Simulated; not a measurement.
# CH₆AlN: geometry relaxation

- system: CH₆AlN
- method: RKS PBE0-D4/def2-TZVP

Figures and captions count atoms from 1; the log counts them from 0 in places.

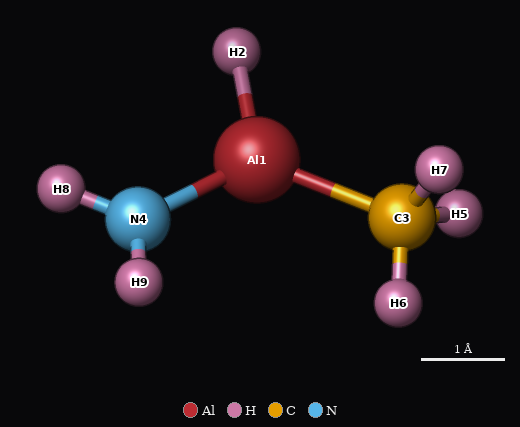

Fig. 1: The input geometry (ball-and-stick view, seen at a tilt; atoms are numbered from 1 in the order of the input). Sticks mark near contacts.

**Key numbers**

| quantity | value |
| --- | --- |
| outcome | converged |
| total energy | −9217.9142 eV |
| mean-field energy | −9217.8123 eV |
| dispersion energy | −0.1020 eV |
| SCF solution under orbital rotations | stable |
| largest force (length of the vector) at the end | 0.003 eV/Å |
| dipole moment | 1.10 D |
| hardware | 8 threads of AMD EPYC, 31 GiB of memory available, shared host |
| wall time | 18 s (CPU time 1.8 min) |
| peak memory | 0.63 GiB |

**Input**
```yaml
crystal:
  periodic: [false, false, false]
  atoms:
    - {symbol: Al, position_ang: [-0.631341, 0.799071, 0.712468]}
    - {symbol: H, position_ang: [-2.003270, 1.484425, 0.299387]}
    - {symbol: C, position_ang: [1.087716, 1.722056, 0.765158]}
    - {symbol: N, position_ang: [-0.745726, -0.852414, 1.374514]}
    - {symbol: H, position_ang: [1.221612, 2.378783, -0.099398]}
    - {symbol: H, position_ang: [1.929664, 1.024110, 0.788380]}
    - {symbol: H, position_ang: [1.164578, 2.352800, 1.657270]}
    - {symbol: H, position_ang: [-1.608550, -1.355216, 1.505446]}
    - {symbol: H, position_ang: [0.019280, -1.369474, 1.776823]}
basis:
  gaussian: {orbitals: def2-TZVP}
hamiltonian: {xc: pbe0, dispersion: d4}
relax: {f_tol: 0.005, max_steps: 200}
```

Command:
```bash
dft run in.yaml --threads 8 --pin off --events-out ev --progress --plain --max-ram 19148MiB
```

**What the program printed**
```
Functional definition: PBE0
  name "PBE0"
  cite "Adamo & Barone, J. Chem. Phys. 110, 6158 (1999) doi:10.1063/1.478522"
  cite "Perdew, Burke & Ernzerhof, Phys. Rev. Lett. 77, 3865 (1996) doi:10.1103/PhysRevLett.77.3865"
  parent pbe
  parameter a = 0.25
  parameter kappa = 0.804
  parameter beta = 0.06672455060314922
  exchange = (1 - a)*pbe_x(kappa = kappa, mu = beta*pi^2/3) + a*exact_x
  correlation = pbe_c(beta = beta)
878 factors; their error is unknown
mean field evaluation 1: about -9205.4596 eV, gradient 7.8e1 eV
mean field evaluation 2: about -9188.0941 eV, gradient 1.1e2 eV
mean field evaluation 4: about -9217.6398 eV, gradient 7.9e0 eV
mean field evaluation 8: about -9217.7838 eV, gradient 2.5e-2 eV
mean field evaluation 16: about -9217.7936 eV, gradient 9.8e-6 eV
mean field -9217.79361643 eV, -338.7476673588 hartree, gradient 9.8e-6 eV, S^2 0.000000; 0 other end points of the search recorded, 0 dependent functions left out
the calculation of the forces begins
reference -9217.79364870 eV, -338.7476685448 hartree; 16, 16 occupied and 119, 119 virtual orbitals, 878 factors
relax step   1: F+E_penalty+E_count = -9217.89558309 eV  Δ(F+E_penalty+E_count) = +0.000e0 eV  max|allowed force component| = 4.281e-1 eV/Å  Δτ_max = 0.0000 Å  (26 SCF iters, accepted)
these checks for a lower state are left out or cut short: starts, cluster_reference, orbital_swaps, neighbouring_geometries, increment
878 factors; their error is unknown
mean field -9217.80580135 eV, -338.7481151464 hartree, gradient 1.7e-5 eV, S^2 0.000000; 0 other end points of the search recorded, 0 dependent functions left out
[... from here on the field's lines of each further geometry are left out, up to the last ...]
relax step   2: F+E_penalty+E_count = -9217.90766127 eV  Δ(F+E_penalty+E_count) = -1.208e-2 eV  max|allowed force component| = 1.987e-1 eV/Å  Δτ_max = 0.1053 Å  (28 SCF iters, accepted)
relax step   3: F+E_penalty+E_count = -9217.91166567 eV  Δ(F+E_penalty+E_count) = -4.004e-3 eV  max|allowed force component| = 1.170e-1 eV/Å  Δτ_max = 0.0274 Å  (29 SCF iters, accepted)
relax step   4: F+E_penalty+E_count = -9217.91223139 eV  Δ(F+E_penalty+E_count) = -5.657e-4 eV  max|allowed force component| = 5.209e-2 eV/Å  Δτ_max = 0.0078 Å  (30 SCF iters, accepted)
relax step   5: F+E_penalty+E_count = -9217.91251430 eV  Δ(F+E_penalty+E_count) = -2.829e-4 eV  max|allowed force component| = 1.384e-2 eV/Å  Δτ_max = 0.0147 Å  (29 SCF iters, accepted)
relax step   6: F+E_penalty+E_count = -9217.91267467 eV  Δ(F+E_penalty+E_count) = -1.604e-4 eV  max|allowed force component| = 3.028e-2 eV/Å  Δτ_max = 0.0167 Å  (29 SCF iters, accepted)
relax step   7: F+E_penalty+E_count = -9217.91292357 eV  Δ(F+E_penalty+E_count) = -2.489e-4 eV  max|allowed force component| = 6.389e-2 eV/Å  Δτ_max = 0.0652 Å  (28 SCF iters, accepted)
relax step   8: F+E_penalty+E_count = -9217.91320315 eV  Δ(F+E_penalty+E_count) = -2.796e-4 eV  max|allowed force component| = 3.540e-2 eV/Å  Δτ_max = 0.0045 Å  (30 SCF iters, accepted)
relax step   9: F+E_penalty+E_count = -9217.91353379 eV  Δ(F+E_penalty+E_count) = -3.306e-4 eV  max|allowed force component| = 1.112e-2 eV/Å  Δτ_max = 0.0218 Å  (29 SCF iters, accepted)
relax step  10: F+E_penalty+E_count = -9217.91374273 eV  Δ(F+E_penalty+E_count) = -2.089e-4 eV  max|allowed force component| = 4.895e-2 eV/Å  Δτ_max = 0.0633 Å  (28 SCF iters, accepted)
relax step  11: F+E_penalty+E_count = -9217.91369551 eV  Δ(F+E_penalty+E_count) = +4.722e-5 eV  max|allowed force component| = 5.101e-2 eV/Å  Δτ_max = 0.0237 Å  (29 SCF iters, rejected (line search))
relax step  12: F+E_penalty+E_count = -9217.91396361 eV  Δ(F+E_penalty+E_count) = -2.209e-4 eV  max|allowed force component| = 1.454e-2 eV/Å  Δτ_max = 0.0077 Å  (30 SCF iters, accepted)
relax step  13: F+E_penalty+E_count = -9217.91404226 eV  Δ(F+E_penalty+E_count) = -7.864e-5 eV  max|allowed force component| = 6.421e-3 eV/Å  Δτ_max = 0.0110 Å  (29 SCF iters, accepted)
relax step  14: F+E_penalty+E_count = -9217.91412493 eV  Δ(F+E_penalty+E_count) = -8.267e-5 eV  max|allowed force component| = 2.316e-2 eV/Å  Δτ_max = 0.0349 Å  (28 SCF iters, accepted)
relax step  15: F+E_penalty+E_count = -9217.91415951 eV  Δ(F+E_penalty+E_count) = -3.459e-5 eV  max|allowed force component| = 1.408e-2 eV/Å  Δτ_max = 0.0116 Å  (29 SCF iters, accepted)
relax step  16: F+E_penalty+E_count = -9217.91418954 eV  Δ(F+E_penalty+E_count) = -3.002e-5 eV  max|allowed force component| = 7.689e-3 eV/Å  Δτ_max = 0.0143 Å  (29 SCF iters, accepted)
the calculation of the forces begins
reference -9217.81226744 eV, -338.7483527708 hartree; 16, 16 occupied and 119, 119 virtual orbitals, 878 factors
relax step  17: F+E_penalty+E_count = -9217.91419740 eV  Δ(F+E_penalty+E_count) = -7.862e-6 eV  max|allowed force component| = 2.772e-3 eV/Å  Δτ_max = 0.0100 Å  (29 SCF iters, accepted)
```

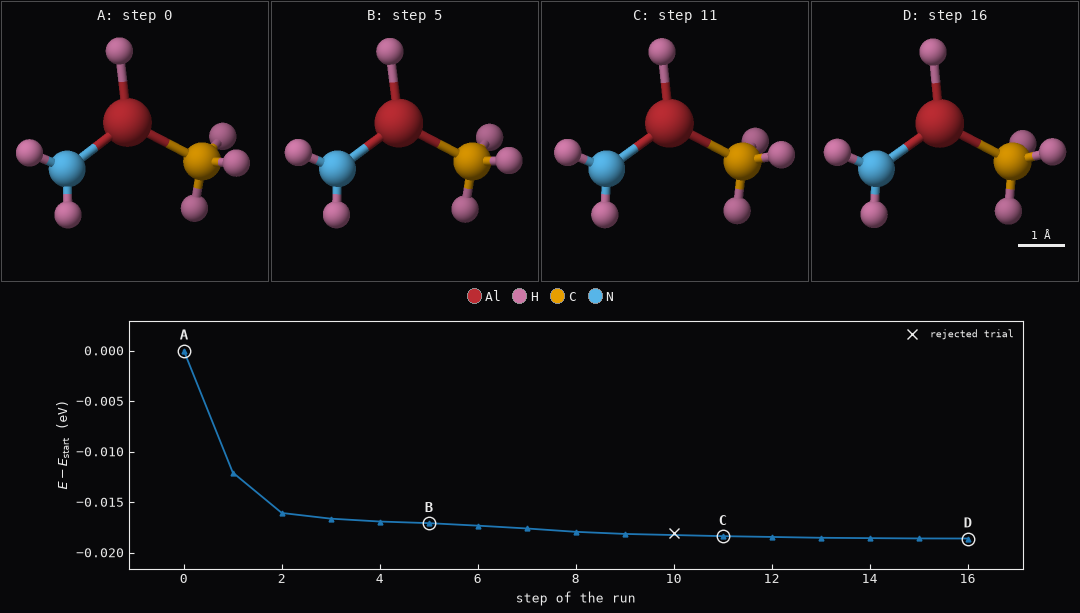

Fig. 2: Frames of the relaxation (ball-and-stick view, seen at a tilt) above the curves, on which the letters mark them (the first geometry is step 0 here and step 1 in the log).

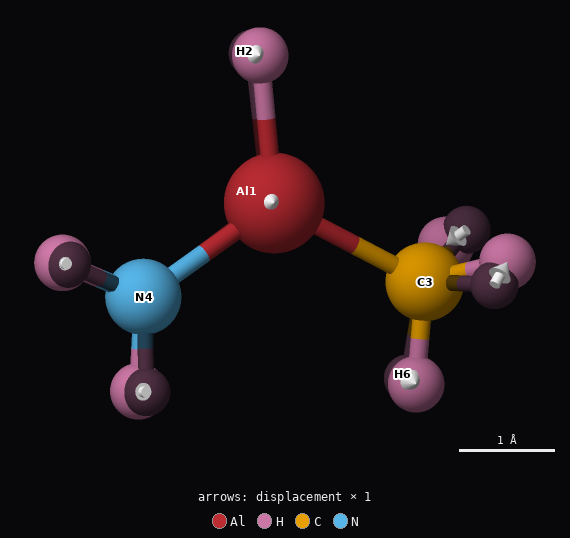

Fig. 3: Start (faint) and end (solid) with the displacements as white arrows, at true length (ball-and-stick view, seen at a tilt). The two geometries are laid on each other by the best rigid fit. The atom that moves furthest after the best rigid fit is H7 (0.32 Å). By element the largest moves are H 0.32 Å, Al 0.14 Å, N 0.03 Å, C 0.02 Å. Distances before and after: Al1–N4 1.783 → 1.770 Å. Over 16 geometry steps the energy falls by 0.019 eV. The largest force component goes from 0.43 to 0.0028 eV/Å. The line search rejected the trial step at point 10 (counted from 0) and went back. (Atoms are counted from 1 in the order of the input.)

```
878 factors; their error is unknown
mean field -9217.81223478 eV, -338.7483515706 hartree, gradient 3.6e-5 eV, S^2 0.000000; 1 other end points of the search recorded, 0 dependent functions left out
the calculation of the forces begins
reference -9217.81226744 eV, -338.7483527708 hartree; 16, 16 occupied and 119, 119 virtual orbitals, 878 factors
Total energy: -9217.91423006 eV, -338.7520998279 hartree
Atom 0 at    -0.643464     0.834148     0.851958 Å, force    -0.001262    -0.002430    -0.000078 eV/Å
Atom 1 at    -2.014492     1.544471     0.482233 Å, force     0.000705    -0.000293     0.000356 eV/Å
Atom 2 at     1.087867     1.727569     0.785544 Å, force     0.002772     0.000905     0.001208 eV/Å
Atom 3 at    -0.746126    -0.862743     1.345450 Å, force     0.001746     0.002518    -0.000576 eV/Å
Atom 4 at     1.296734     2.106041    -0.220365 Å, force    -0.000309    -0.000411    -0.000049 eV/Å
Atom 5 at     1.913313     1.070402     1.071171 Å, force    -0.001654     0.000352    -0.000652 eV/Å
Atom 6 at     1.108022     2.595549     1.452632 Å, force    -0.000581    -0.000235    -0.000294 eV/Å
Atom 7 at    -1.602764    -1.389334     1.403323 Å, force     0.000274    -0.000200     0.000328 eV/Å
Atom 8 at     0.034873    -1.441961     1.608102 Å, force    -0.001693    -0.000207    -0.000244 eV/Å
Dipole moment:     0.112927    -0.186493     0.068640 e Å
```

**Trajectory as extended XYZ (Å, eV, eV/Å), 12 of the 17 frames kept, from step=1 to step=17**
```
9
Properties=species:S:1:pos:R:3:forces:R:3 step=1 energy=-9217.89558
Al   -0.6313    0.7991    0.7125   -0.0408  -0.1568   0.4281
H    -2.0033    1.4844    0.2994    0.0299  -0.0384  -0.1086
C     1.0877    1.7221    0.7652    0.0177  -0.0631  -0.1568
N    -0.7457   -0.8524    1.3745    0.0048   0.2657  -0.0878
H     1.2216    2.3788   -0.0994    0.0256   0.0137   0.0131
H     1.9297    1.0241    0.7884   -0.0022   0.0145   0.0029
H     1.1646    2.3528    1.6573   -0.0493  -0.0106   0.0004
H    -1.6085   -1.3552    1.5054   -0.0019  -0.0126  -0.0476
H     0.0193   -1.3695    1.7768    0.0162  -0.0125  -0.0437
9
Properties=species:S:1:pos:R:3:forces:R:3 step=2 energy=-9217.90766
Al   -0.6458    0.8321    0.8114    0.0119  -0.1987  -0.1051
H    -2.0014    1.4819    0.2886    0.0397  -0.0005   0.0674
C     1.0897    1.7270    0.7681   -0.0234   0.0233   0.0332
N    -0.7534   -0.8395    1.4074   -0.0227  -0.0525   0.0202
H     1.2263    2.3350   -0.1332   -0.0487  -0.0398   0.0595
H     1.9236    1.0207    0.8248   -0.0321   0.0184   0.0202
H     1.1767    2.4064    1.6245    0.0463   0.0009  -0.0384
H    -1.6058   -1.3820    1.4549    0.1446   0.1311  -0.0105
H     0.0241   -1.3974    1.7336   -0.1156   0.1177  -0.0466
9
Properties=species:S:1:pos:R:3:forces:R:3 step=4 energy=-9217.91223
Al   -0.6397    0.8194    0.7877    0.0029  -0.0521   0.0292
H    -1.9979    1.4831    0.3023    0.0043   0.0020  -0.0002
C     1.0880    1.7245    0.7703   -0.0076  -0.0076   0.0000
N    -0.7517   -0.8408    1.3988    0.0041   0.0339  -0.0171
H     1.2201    2.3322   -0.1296   -0.0023  -0.0019   0.0014
H     1.9247    1.0231    0.8289   -0.0020   0.0046   0.0033
H     1.1741    2.4054    1.6244    0.0010   0.0023  -0.0076
H    -1.6052   -1.3723    1.4598    0.0008   0.0106  -0.0057
H     0.0216   -1.3905    1.7373   -0.0012   0.0083  -0.0032
9
Properties=species:S:1:pos:R:3:forces:R:3 step=5 energy=-9217.91251
Al   -0.6390    0.8187    0.7938    0.0024   0.0090   0.0010
H    -1.9960    1.4854    0.3108   -0.0042   0.0049   0.0002
C     1.0875    1.7243    0.7722    0.0007  -0.0007   0.0077
N    -0.7514   -0.8418    1.3953    0.0046  -0.0031   0.0001
H     1.2192    2.3199   -0.1356    0.0031  -0.0005  -0.0047
H     1.9251    1.0249    0.8412    0.0020   0.0026   0.0003
H     1.1727    2.4175    1.6163   -0.0039  -0.0003  -0.0062
H    -1.6055   -1.3718    1.4546   -0.0138  -0.0054  -0.0022
H     0.0213   -1.3930    1.7315    0.0093  -0.0065   0.0038
9
Properties=species:S:1:pos:R:3:forces:R:3 step=7 energy=-9217.91292
Al   -0.6371    0.8203    0.8178   -0.0099   0.0570  -0.0292
H    -1.9952    1.5046    0.3609   -0.0032  -0.0020   0.0090
C     1.0881    1.7257    0.7786    0.0588   0.0586   0.0040
N    -0.7509   -0.8519    1.3797    0.0077  -0.0331   0.0174
H     1.2324    2.2558   -0.1705    0.0029  -0.0379   0.0639
H     1.9289    1.0375    0.9117   -0.0358   0.0375  -0.0081
H     1.1549    2.4830    1.5705   -0.0112  -0.0588  -0.0606
H    -1.6089   -1.3761    1.4351   -0.0035  -0.0140   0.0021
H     0.0218   -1.4149    1.6962   -0.0058  -0.0074   0.0016
9
Properties=species:S:1:pos:R:3:forces:R:3 step=8 energy=-9217.91320
Al   -0.6379    0.8210    0.8145   -0.0061   0.0332  -0.0082
H    -1.9977    1.5043    0.3615   -0.0014  -0.0008   0.0035
C     1.0883    1.7255    0.7772    0.0342   0.0345   0.0007
N    -0.7512   -0.8499    1.3837    0.0058  -0.0209  -0.0005
H     1.2360    2.2578   -0.1689    0.0019  -0.0220   0.0354
H     1.9279    1.0369    0.9104   -0.0200   0.0194  -0.0036
H     1.1536    2.4794    1.5711   -0.0086  -0.0327  -0.0351
H    -1.6076   -1.3772    1.4343   -0.0027  -0.0069   0.0048
H     0.0226   -1.4137    1.6963   -0.0030  -0.0039   0.0030
9
Properties=species:S:1:pos:R:3:forces:R:3 step=10 energy=-9217.91374
Al   -0.6413    0.8274    0.8270    0.0104  -0.0042   0.0240
H    -2.0084    1.5265    0.4231    0.0017  -0.0027  -0.0056
C     1.0891    1.7260    0.7792    0.0166   0.0184  -0.0060
N    -0.7482   -0.8558    1.3661    0.0091  -0.0050  -0.0094
H     1.2708    2.1871   -0.1984   -0.0011  -0.0219   0.0490
H     1.9215    1.0478    0.9912   -0.0325   0.0375  -0.0093
H     1.1247    2.5367    1.5171    0.0066  -0.0386  -0.0391
H    -1.6044   -1.3833    1.4227   -0.0001   0.0031   0.0011
H     0.0300   -1.4284    1.6519   -0.0107   0.0133  -0.0047
9
Properties=species:S:1:pos:R:3:forces:R:3 step=11 energy=-9217.91370 accepted=F
Al   -0.6442    0.8336    0.8413    0.0204  -0.0510  -0.0320
H    -2.0119    1.5295    0.4332    0.0027   0.0050   0.0158
C     1.0890    1.7267    0.7805    0.0018   0.0067   0.0155
N    -0.7473   -0.8574    1.3602    0.0081   0.0126   0.0019
H     1.2794    2.1661   -0.2049   -0.0130  -0.0167   0.0336
H     1.9181    1.0513    1.0122   -0.0280   0.0299  -0.0048
H     1.1214    2.5523    1.5008    0.0186  -0.0170  -0.0240
H    -1.6031   -1.3854    1.4200    0.0021   0.0096  -0.0024
H     0.0326   -1.4325    1.6368   -0.0127   0.0209  -0.0036
9
Properties=species:S:1:pos:R:3:forces:R:3 step=13 energy=-9217.91404
Al   -0.6417    0.8293    0.8351    0.0010  -0.0013   0.0013
H    -2.0090    1.5290    0.4331   -0.0009   0.0005   0.0007
C     1.0882    1.7266    0.7815   -0.0006  -0.0010  -0.0005
N    -0.7476   -0.8580    1.3598    0.0007   0.0064  -0.0021
H     1.2742    2.1697   -0.2020    0.0002  -0.0012   0.0000
H     1.9191    1.0531    1.0068    0.0008   0.0007   0.0007
H     1.1242    2.5492    1.5035   -0.0005   0.0009  -0.0006
H    -1.6045   -1.3840    1.4190    0.0014  -0.0027   0.0001
H     0.0310   -1.4305    1.6433   -0.0021  -0.0022   0.0004
9
Properties=species:S:1:pos:R:3:forces:R:3 step=14 energy=-9217.91412
Al   -0.6424    0.8316    0.8436   -0.0056  -0.0011   0.0009
H    -2.0116    1.5367    0.4572    0.0006  -0.0006   0.0007
C     1.0879    1.7270    0.7838    0.0179   0.0165  -0.0047
N    -0.7469   -0.8604    1.3532    0.0027   0.0115  -0.0046
H     1.2846    2.1385   -0.2123   -0.0027  -0.0096   0.0232
H     1.9164    1.0603    1.0386   -0.0106   0.0125  -0.0035
H     1.1164    2.5731    1.4793   -0.0002  -0.0185  -0.0156
H    -1.6037   -1.3866    1.4105    0.0016  -0.0054   0.0021
H     0.0333   -1.4359    1.6261   -0.0038  -0.0053   0.0014
9
Properties=species:S:1:pos:R:3:forces:R:3 step=16 energy=-9217.91419
Al   -0.6432    0.8334    0.8496   -0.0040  -0.0031   0.0003
H    -2.0138    1.5422    0.4752    0.0011  -0.0002   0.0005
C     1.0878    1.7274    0.7851    0.0072   0.0042  -0.0001
N    -0.7463   -0.8623    1.3468    0.0020   0.0077  -0.0004
H     1.2934    2.1150   -0.2180   -0.0006  -0.0016   0.0025
H     1.9141    1.0676    1.0622   -0.0025   0.0010  -0.0010
H     1.1106    2.5894    1.4601   -0.0018  -0.0026  -0.0019
H    -1.6031   -1.3884    1.4059    0.0010  -0.0026   0.0000
H     0.0345   -1.4402    1.6131   -0.0022  -0.0029   0.0001
9
Properties=species:S:1:pos:R:3:forces:R:3 step=17 energy=-9217.91420
Al   -0.6435    0.8341    0.8520   -0.0013  -0.0024  -0.0001
H    -2.0145    1.5445    0.4822    0.0007  -0.0003   0.0004
C     1.0879    1.7276    0.7855    0.0028   0.0009   0.0012
N    -0.7461   -0.8627    1.3455    0.0017   0.0025  -0.0006
H     1.2967    2.1060   -0.2204   -0.0003  -0.0004   0.0000
H     1.9133    1.0704    1.0712   -0.0017   0.0004  -0.0007
H     1.1080    2.5955    1.4526   -0.0006  -0.0002  -0.0003
H    -1.6028   -1.3893    1.4033    0.0003  -0.0002   0.0003
H     0.0349   -1.4420    1.6081   -0.0017  -0.0002  -0.0002
```
